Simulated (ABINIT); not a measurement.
# Li₂O: electron bands

Li₂O (space group Fm3̄m, No. 225), with a = 4.610 Å. The plot shows bands calculated in ABINIT with the LDA functional (a plane-wave cutoff of 980 eV). Dots are the computed points. Zero is the top of the valence band.

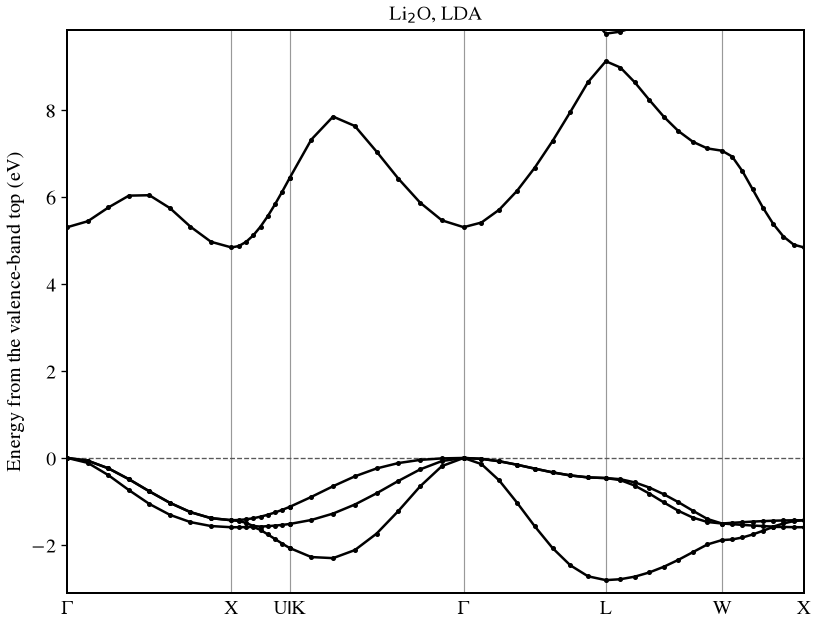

Along this path the valence-band top lies at Γ and the conduction-band bottom at X. The gap between them is 4.84 eV and indirect; the smallest vertical gap is 5.31 eV, at Γ. The uppermost set of filled bands, three in number, spans 2.8 eV on these lines. LDA as a rule gives too small a gap, so the measured one is probably larger.

| point | highest filled (eV) | lowest empty (eV) | difference (eV) |
| --- | --- | --- | --- |
| Γ | 0.00 | 5.31 | 5.31 |
| X | −1.43 | 4.84 | 6.27 |
| U | −1.13 | 6.43 | 7.56 |
| K | −1.13 | 6.43 | 7.56 |
| L | −0.46 | 9.12 | 9.59 |
| W | −1.51 | 7.07 | 8.57 |

Wall times in the study that this comes from, which may hold more runs than are used here (ABINIT, LDA, Li2O, 3 atoms, cutoff 36 Ha), all on 1 thread of Intel Xeon Platinum 8375C at 2.90GHz (Ice Lake), shared host:

| run | k-mesh | wall time |
| --- | --- | --- |
| SCF | 8×8×8 | 14 s |
| bands | – | 10 s |

Each time is that of one step. Some steps read the files of earlier runs, which need not all be listed here.
